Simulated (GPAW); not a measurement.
Computed O K edges (GPAW, LDA, excited-electron core hole (neutral cell), supercells with 5.5 to 6.6 Å between holes, Gaussian full width 0.9 eV up to 4 eV, rising linearly to 3.5 eV at 25 eV, without spin-orbit coupling) of these absorbers are given in random order:
A. IrO3 (Pm-3m): 2 Ir at 1.90 Å (linear, site symmetry 4/mmm)
B. IrO2 (P4_2/mnm): 1 Ir at 1.96 Å and 2 Ir at 2.00 Å (distorted trigonal planar, site symmetry m2m)

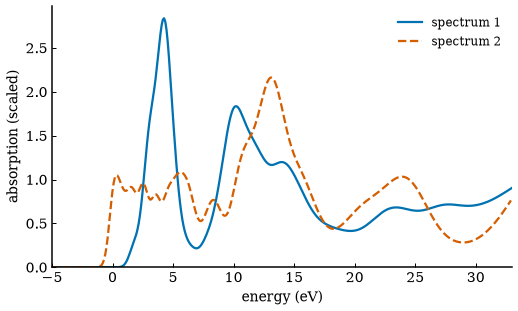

Energy from 524.2 eV of photon energy (total-energy differences, less 8.8 eV, the free-atom term for the hole's spin); mean of 1 over the first 20 eV. In the free atom LDA prices this hole about 4 eV below PBE, which is itself good to a few eV.

Question: Which spectrum belongs to which crystal?

Spectrum 1 is B (rising edge 526.6 eV, maxima 2.7 eV (2.84) and 8.6 eV (1.84) above its zero). Spectrum 2 is A (rising edge 524.0 eV, maxima 0.3 eV (1.05), 5.6 eV (1.08) and 13.1 eV (2.16) above its zero). After the best relative shift (up to 4 eV allowed) the shapes differ by 55 % r.m.s. (of the curve's own r.m.s. level). Between 0 and 20 eV on the axis shown, they part most near 4.2 eV, where IrO2 (P4_2/mnm) is higher by 2.1. The rising edges span 2.6 eV, lowest for IrO3 (Pm-3m). The higher edge belongs to the site with more neighbours (3 against 2).

 Lifetime broadening is put in by hand, and intensities beyond about 20 eV depend on it. Meshes are coarse enough for small ripples in IrO3 (Pm-3m) and IrO2 (P4_2/mnm). An odd electron count makes a spin-paired run metallic (right for a metal, not for a magnetic or distorted insulator) in IrO3 (Pm-3m). No gap over 0.35 eV is found on the unit cell's mesh (right for a metal, a fault of the functional for a small-gap or correlated insulator) in IrO3 (Pm-3m) and IrO2 (P4_2/mnm). Some cells keep the holes under 6.5 Å apart, so shapes are probably not fully converged. The structures are entries of the Crystallography Open Database and the Materials Project (computed), used as given.

Wall times in the study that this comes from, which may hold more runs than are used here (GPAW, LDA, cutoff 500 eV), on shared hosts:

| run | formula | atoms | k-mesh | spectrum's k-mesh | empty bands | core hole | hardware | wall time |
| --- | --- | --- | --- | --- | --- | --- | --- | --- |
| SCF | IrO2 | 6 | 6×6×8 | – | – | – | 4 MPI ranks of Intel Xeon 6975P-C (Granite Rapids) | 12 s |
| SCF | IrO2 | 12 | 5×5×5 | – | – | – | 4 MPI ranks of Intel Xeon 6975P-C (Granite Rapids) | 37 s |
| core-level spectrum | IrO2 | 12 | 5×5×5 | 6×6×6 | 99 | XCH | 4 MPI ranks of Intel Xeon 6975P-C (Granite Rapids) | 2.2 min |
| SCF | IrO3 | 4 | 7×7×7 | – | – | – | 4 MPI ranks of Intel Xeon Platinum 8559C (Emerald Rapids) | 7.8 s |
| SCF | IrO3 | 16 | 4×4×4 | – | – | – | 4 MPI ranks of Intel Xeon Platinum 8559C (Emerald Rapids) | 58 s |
| core-level spectrum | IrO3 | 16 | 4×4×4 | 5×5×5 | 152 | XCH | 4 MPI ranks of Intel Xeon Platinum 8559C (Emerald Rapids) | 5.8 min |

[Hosts, paths, dates, database ids (printed as entryN), source tags and the programs' standing remarks are cut or masked in the printed files.]
